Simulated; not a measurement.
# Spin-resolved density of states of VSe₂

VSe₂ (space group P3̄m1, No. 164); a = 3.355 Å and c = 6.134 Å. Calculated with the r²SCAN functional (a plane-wave cutoff of 500 eV and 12 × 12 × 6 k-points); the density of states was taken on 12 × 12 × 8 k-points. Moments: V 1.2 μB, on a single atom of the cell. Other orders can lie lower. The curves are smoothed (Gaussian, σ = 0.1 eV).

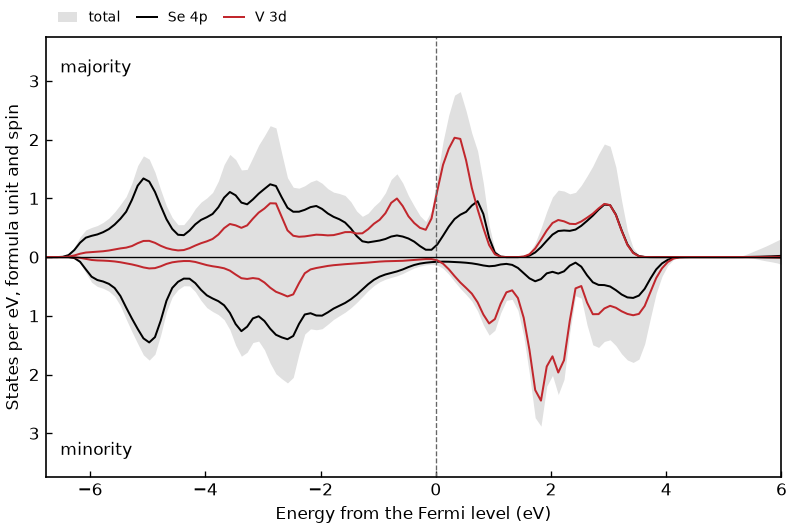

The net spin moment, the surplus of filled majority states, is 1.07 μB per formula unit. At the Fermi level the two spins have 0.99 (majority) and 0.11 (minority) states per eV and formula unit. Majority states prevail there. Averaged over filled and empty states, the V 3d states of the two spins are centred at −0.7 and 0.8 eV, an exchange splitting of 1.5 eV. A measurement may find a gap here, which a calculation loses easily through its functional, its magnetic order or a cell that keeps atoms alike.

Run time: 7.1 min on 2 threads of Arm Neoverse V1, shared host (SCF, bands and DOS, r2SCAN, spin-polarised, VSe2, 3 atoms, k-mesh 12×12×6, cutoff 500 eV, dense mesh 12×12×8).
